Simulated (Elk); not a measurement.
# NaVS2: magnetism against strain along c

How does strain along c change the magnetic state of NaVS2?

Calculated with Elk 11.2.3 (patched build); PBE; all-electron APW+lo, Dirac cores, scalar-relativistic bands.

### Step 1. Starting point

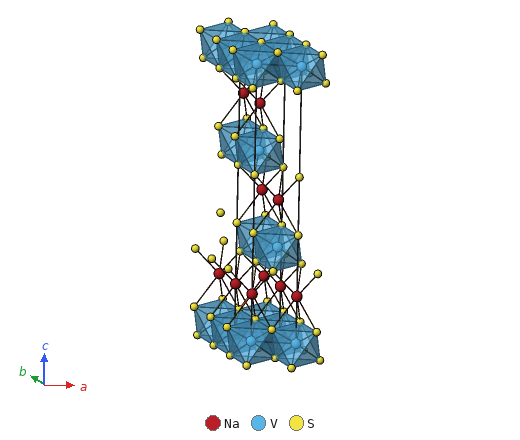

Start, viewed slightly off an axis; sodium red, vanadium blue, sulfur yellow. 1×2×1 cells are drawn. This picture shows the conventional cell, with its axes. Bonds to atoms that aren't drawn are left out. Some periodic images of atoms are drawn too.

The settings of this session are not all sound (see the inputs), so it shows what such settings give, not the properties of the crystal.

### Step 2. Factor 0.94, start ferro +

The series opens at one end, with each start in turn.

Lengths along c scale by the factor. Atoms keep their fractional places. The sphere radii are fixed at values that fit the tightest cell, so that all points share one basis rule.

The last three numbers of an atom's line are a seed field in its sphere. It points against the wanted moment and shrinks by the factor reducebf each loop.

elk.in reads:

```
! muffin-tin radii typed in the species files (bohr): V 2.1649, S 1.9845, Na 1.9845
tasks
  0

xctype
  20

rgkmax
  7.0

nempty
  20

swidth
  0.005

reducebf
  0.6

epsengy
  1e-05

maxscl
  100

lmaxi
  3

spinpol
  .true.

sppath
  './'

avec
  3.16151180650 1.82529969261 12.44624018381
  -3.16151180650 1.82529969261 12.44624018381
  0.00000000000 -3.65059938504 12.44624018381

atoms
  3
  'Na.in'
  1
  0.8300000000 0.8300000000 0.8300000000   0.000000 0.000000 0.000000
  'V.in'
  1
  0.0000000000 0.0000000000 0.0000000000   0.000000 0.000000 -0.200000
  'S.in'
  2
  0.6100000000 0.6100000000 0.6100000000   0.000000 0.000000 0.000000
  0.4000000000 0.4000000000 0.4000000000   0.000000 0.000000 0.000000

ngridk
  4 4 4
```

On the command line:

```sh
$ OMP_NUM_THREADS=4 elk
```

Numbers of over 12 decimals in the logs are rounded to 6 here.

What it wrote:

```text
Info(gndstate): no moment of its own; a second start begins; STATE.OUT holds the state before
Warning(gndstate): too few loops for a start from a stronger field : 100
 a state with a moment may lie lower: a larger maxscl lets the run look
Warning(gndstate): core states of species 3 leak from the muffin-tin :   0.3010742437E-03

--- INFO.OUT ---
┌─────────────────────────┐
│ Elk code version 11.2.3 │
└─────────────────────────┘

All units are atomic (Hartree, Bohr, etc.)

┌─────────────────────────────────────────────────┐
│ Ground-state run starting from atomic densities │
└─────────────────────────────────────────────────┘

Lattice vectors :
   3.161511807       1.825299693       12.44624018
  -3.161511807       1.825299693       12.44624018
   0.000000000      -3.650599385       12.44624018

Species : 1 (Na)
 parameters loaded from : Na.in
 name : sodium
 nuclear charge    :   -11.00000000
 electronic charge :    11.00000000
 atomic mass :    41907.78703
 muffin-tin radius :    1.984500000
 number of radial points in muffin-tin :    793
 inner part over the whole radius :   0.9820636636E-02
 number on inner part of muffin-tin    :    549
 approximate nuclear radius :   0.5574345702E-04
 number of mesh points to nuclear radius :    240
 atomic positions (lattice), magnetic fields (Cartesian) :
  1 :   0.00000000  0.00000000  0.00000000    0.00000000  0.00000000  0.00000000

Species : 2 (V)
 parameters loaded from : V.in
 name : vanadium
 nuclear charge    :   -23.00000000
 electronic charge :    23.00000000
 atomic mass :    92860.67382
 muffin-tin radius :    2.164900000
 number of radial points in muffin-tin :    993
 inner part over the whole radius :   0.9914015831E-02
 number on inner part of muffin-tin    :    697
 approximate nuclear radius :   0.6897515165E-04
 number of mesh points to nuclear radius :    329
 atomic positions (lattice), magnetic fields (Cartesian) :
  1 :   0.17000000  0.17000000  0.17000000    0.00000000  0.00000000 -0.20000000

Species : 3 (S)
 parameters loaded from : S.in
 name : sulphur
 nuclear charge    :   -16.00000000
 electronic charge :    16.00000000
 atomic mass :    58450.91931
 muffin-tin radius :    1.984500000
 number of radial points in muffin-tin :    793
 inner part over the whole radius :   0.9819016706E-02
 number on inner part of muffin-tin    :    552
 approximate nuclear radius :   0.6195814986E-04
 number of mesh points to nuclear radius :    252
 atomic positions (lattice), magnetic fields (Cartesian) :
  1 :   0.78000000  0.78000000  0.78000000    0.00000000  0.00000000  0.00000000
  2 :   0.57000000  0.57000000  0.57000000    0.00000000  0.00000000  0.00000000

Total number of atoms per unit cell :    4
Total muffin-tin volume :    140.7129794
 ratio of muffin-tin to unit cell volume :   0.3265244767

Spin treatment :
 spin-polarised
 global magnetic field (Cartesian) :    0.000000000       0.000000000       0.000000000
 collinear magnetisation in z-direction

Number of Bravais lattice symmetries :   12
Number of crystal symmetries         :    6
Crystal has no inversion symmetry
Complex Hermitian eigensolver will be used

k-point grid :      4     4     4
k-point offset :    0.000000000       0.000000000       0.000000000
k-point set is reduced with full crystal symmetry group
Total number of k-points :       20

Muffin-tin radius times maximum |G+k| :    7.000000000
 using average radius
Maximum |G+k| for APW functions       :    3.448955459
Maximum (1/2)|G+k|²                   :    5.947646880
Maximum |G| for potential and density :    12.00000000
Constant for pseudocharge density :    6
 order of it for each species :   13  13  13
 order of it for pair densities of each species (exact exchange by exxq0 0: 13) :    9  11   9
Radial integration step length :    1

G-vector grid sizes :     50    50    50
Number of G-vectors :    12557

Maximum angular momentum used for
 APW functions            :    8
 outer part of muffin-tin :    6
 inner part of muffin-tin :    3

Number of empty states         :     80
Total number of valence states :    196
Total number of core states    :     32

Third-order local-orbitals added for an l without core states : T
Total number of local-orbitals :     39

Exchange-correlation functional :     20     0     0
 Perdew-Burke-Ernzerhof, Phys. Rev. Lett. 77, 3865 (1996)
 gradient requirement :    1
 generalised gradient approximation (GGA)

Smearing type :    3
 Fermi-Dirac
Smearing width :   0.5000000000E-02
Effective electronic temperature (K) :    1578.875124

Mixing type :    3
 Broyden mixing, J. Phys. A: Math. Gen. 17, L317 (1984)

Kohn-Sham potential initialised from atomic data

┌──────────────────────────────┐
│ Self-consistent loop started │
└──────────────────────────────┘

┌─────────────────┐
│ Loop number : 1 │
└─────────────────┘

Energies :
 Fermi                       :     0.151017
 sum of occupied eigenvalues :     -1088.4673409624
 electron kinetic            :      1924.0934995924
 core electron kinetic       :      1764.1890115358
 Coulomb                     :     -3723.9588919706
 Coulomb potential           :     -2859.8075064471
 nuclear-nuclear             :     -290.72813099417
 electron-nuclear            :     -4014.7560591962
 Hartree                     :      581.52529821980
 Madelung                    :     -2294.0551387471
 xc potential                :     -152.69132474952
 xc effective B-field        :    -0.50771154750080E-01
 external B-field            :      0.000000
 exchange                    :     -108.71538978525
 correlation                 :     -2.713048
 electron entropic           :    -0.66690963865396E-02
 total energy                :     -1911.3004991850
 (external B-field energy excluded from total)

Density of states at Fermi energy :    86.51405017
 (states/Hartree/unit cell)

Estimated indirect band gap :   0.2266171787E-02
 from k-point 8 to k-point 14
Estimated direct band gap   :   0.4589869302E-02
 at k-point 8

Charges :
 core                        :    32.00000000
 valence                     :    34.00000000
 interstitial                :    6.647738413
 muffin-tins (core leakage)
  species : 1 (Na)
   atom 1                    :    9.916776845     ( -0.9453394334E-07)
  species : 2 (V)
   atom 1                    :    21.21449657     ( -0.2145756604E-06)
  species : 3 (S)
   atom 1                    :    14.13224978     (  0.2997503732E-03)
   atom 2                    :    14.08873839     (  0.2981273551E-03)
 total in muffin-tins        :    59.35226159
 total calculated charge     :    65.99868732
 total charge                :    66.00000000
 error                       :   0.1312676976E-02

Moments :
 interstitial                :   0.2299240376
 muffin-tins
  species : 1 (Na)
   atom 1                    :   0.1314071042E-02
  species : 2 (V)
   atom 1                    :    1.488392064
  species : 3 (S)
   atom 1                    :  -0.7062024980E-02
   atom 2                    :  -0.1808510350E-01
 total in muffin-tins        :    1.464559006
 total moment                :    1.694483044

[... earlier loops left out ...]

┌──────────────────┐
│ Loop number : 90 │
└──────────────────┘

Energies :
 Fermi                       :     0.269445
 sum of occupied eigenvalues :     -1081.4612440846
 electron kinetic            :      1924.4167520186
 core electron kinetic       :      1763.7002548726
 Coulomb                     :     -3723.3573954618
 Coulomb potential           :     -2861.8464841576
 nuclear-nuclear             :     -290.72813099417
 electron-nuclear            :     -4011.4737005097
 Hartree                     :      578.84443604205
 Madelung                    :     -2292.4341533830
 xc potential                :     -144.03151009336
 xc effective B-field        :    -0.18448293610081E-05
 external B-field            :      0.000000
 exchange                    :     -108.60220334603
 correlation                 :     -2.716697
 electron entropic           :    -0.52613355801358E-02
 total energy                :     -1910.2648052237
 (external B-field energy excluded from total)

Density of states at Fermi energy :    58.83550919
 (states/Hartree/unit cell)

Estimated indirect band gap :   0.1407280229E-01
 from k-point 15 to k-point 16
Estimated direct band gap   :   0.1525004412E-01
 at k-point 15

Charges :
 core                        :    32.00000000
 valence                     :    34.00000000
 interstitial                :    6.847758867
 muffin-tins (core leakage)
  species : 1 (Na)
   atom 1                    :    9.951677177     ( -0.9453395444E-07)
  species : 2 (V)
   atom 1                    :    21.21190778     ( -0.2146238565E-06)
  species : 3 (S)
   atom 1                    :    14.01838299     (  0.3010742437E-03)
   atom 2                    :    13.97027319     (  0.2992879259E-03)
 total in muffin-tins        :    59.15224113
 total calculated charge     :    65.99875876
 total charge                :    66.00000000
 error                       :   0.1241243503E-02

Moments :
 interstitial                :   0.1325305252E-02
 muffin-tins
  species : 1 (Na)
   atom 1                    :   0.1721361187E-04
  species : 2 (V)
   atom 1                    :   0.7585241952E-02
  species : 3 (S)
   atom 1                    :  -0.7639017666E-04
   atom 2                    :  -0.1041730175E-03
 total in muffin-tins        :   0.7421892370E-02
 total moment                :   0.8747197621E-02

┌──────────────────────────────┐
│ Self-consistent loop stopped │
└──────────────────────────────┘

Warning : core states of species 3 leak from the muffin-tin :   0.3010742437E-03

Wrote STATE.OUT
```

Run time: 14 min. Hardware: 4 threads of Arm Neoverse N1, shared host; peak memory 0.43 GiB.

The moments died away, and this build then starts once more from a stronger push, within the same count of loops. It warns that loops lacked for a still stronger start, so a state with moments is not ruled out.

Spin moment in the muffin-tin sphere by atom:

```
atom  spin moment in the muffin-tin sphere (μB)
 Na1                                     0.0000
  V2                                     0.0076
  S3                                    -0.0001
  S4                                    -0.0001
```

Numbers from this step:

| Item | Value |
| --- | --- |
| final state | non-magnetic |

After 90 cycles the seed has died away: no moment is left.

### Step 3. Factor 0.94, start no spin polarisation

elk.in: that of step 2 with these lines changed.

```diff
@@ -16,5 +16,2 @@
 
-reducebf
-  0.6
-
 epsengy
@@ -27,5 +24,2 @@
   3
-
-spinpol
-  .true.
 
@@ -46,3 +40,3 @@
   1
-  0.0000000000 0.0000000000 0.0000000000   0.000000 0.000000 -0.200000
+  0.0000000000 0.0000000000 0.0000000000   0.000000 0.000000 0.000000
   'S.in'
```

On the command line:

```sh
$ OMP_NUM_THREADS=4 elk
```

What it wrote:

```text
Warning(gndstate): core states of species 3 leak from the muffin-tin :   0.3010742243E-03

--- INFO.OUT ---
┌─────────────────────────┐
│ Elk code version 11.2.3 │
└─────────────────────────┘

All units are atomic (Hartree, Bohr, etc.)

┌─────────────────────────────────────────────────┐
│ Ground-state run starting from atomic densities │
└─────────────────────────────────────────────────┘

Lattice vectors :
   3.161511807       1.825299693       12.44624018
  -3.161511807       1.825299693       12.44624018
[...]
species : 2 (V)
   atom 1                    :    21.21190585     ( -0.2146233040E-06)
  species : 3 (S)
   atom 1                    :    14.01838290     (  0.3010742243E-03)
   atom 2                    :    13.97027296     (  0.2992879063E-03)
 total in muffin-tins        :    59.15223893
 total calculated charge     :    65.99875876
 total charge                :    66.00000000
 error                       :   0.1241243234E-02

┌──────────────────────────────┐
│ Self-consistent loop stopped │
└──────────────────────────────┘

Warning : core states of species 3 leak from the muffin-tin :   0.3010742243E-03

Wrote STATE.OUT

[key lines of the parts left out:]
total energy                :     -1910.2648045701
```

Run time: 28 s. Hardware: 4 threads; peak memory 0.15 GiB; 89 s of CPU time.

Numbers from this step:

```
density of states at the Fermi level : 2.162 states/eV/cell
final state                          : non-magnetic (no spin polarisation)
```

It ends in the same state without moments as the parallel start; the 0.018 meV between them is numerical noise.

### Step 4. Factor 1.06, start ferro +

The other end of the series.

elk.in: that of step 3 with these lines changed.

```diff
@@ -16,2 +16,5 @@
 
+reducebf
+  0.6
+
 epsengy
@@ -25,2 +28,5 @@
 
+spinpol
+  .true.
+
 sppath
@@ -29,5 +35,5 @@
 avec
-  3.16151180650 1.82529969261 12.44624018381
-  -3.16151180650 1.82529969261 12.44624018381
-  0.00000000000 -3.65059938504 12.44624018381
+  3.16151180650 1.82529969261 14.03512190940
+  -3.16151180650 1.82529969261 14.03512190940
+  0.00000000000 -3.65059938504 14.03512190940
 
@@ -40,3 +46,3 @@
   1
-  0.0000000000 0.0000000000 0.0000000000   0.000000 0.000000 0.000000
+  0.0000000000 0.0000000000 0.0000000000   0.000000 0.000000 -0.200000
   'S.in'
```

On the command line:

```sh
$ OMP_NUM_THREADS=4 elk
```

What it wrote:

```text
Warning(gndstate): core states of species 3 leak from the muffin-tin :   0.2975088314E-03

--- INFO.OUT ---
┌─────────────────────────┐
│ Elk code version 11.2.3 │
└─────────────────────────┘

All units are atomic (Hartree, Bohr, etc.)

┌─────────────────────────────────────────────────┐
│ Ground-state run starting from atomic densities │
└─────────────────────────────────────────────────┘

Lattice vectors :
   3.161511807       1.825299693       14.03512191
  -3.161511807       1.825299693       14.03512191
[...]
Moments :
 interstitial                :   0.8726560690E-01
 muffin-tins
  species : 1 (Na)
   atom 1                    :   0.2811689502E-02
  species : 2 (V)
   atom 1                    :   0.4492295393
  species : 3 (S)
   atom 1                    :  -0.8292436372E-02
   atom 2                    :  -0.8056642693E-02
 total in muffin-tins        :   0.4356921498
 total moment                :   0.5229577567

┌──────────────────────────────┐
│ Self-consistent loop stopped │
└──────────────────────────────┘

Warning : core states of species 3 leak from the muffin-tin :   0.2975088314E-03

Wrote STATE.OUT

[key lines of the parts left out:]
total energy                :     -1910.2787481608
```

Run time: 5.2 min. Hardware: 4 threads; peak memory 0.44 GiB; 19 min of CPU time.

This step gave:

```yaml
density_of_states_at_the_fermi_level: 2.476 states/eV/cell
moment_between_the_spheres: 0.08727 μB
magnetization: 0.5230 μB
final_state: ferromagnetic
largest_moment: 0.4492 μB
```

After 32 cycles the largest moment stands at 0.449 μB.

(Continued in part 2 of 2.)

[Logs and program files are shortened in this print: banners, set-up blocks, solver, clock and traceback lines can be left out without a mark of their own.]

[Logs are printed without paths, hosts, clocks, repeated set-up lines and the standing remarks that a program may print on its own settings, such as how far it seeks lower states.]

[Hosts, paths, dates, database ids (printed as entryN), source tags and the programs' standing remarks are cut or masked in the printed files.]

[Where a cell is said to come from a database of computed structures, the database is the Materials Project.]
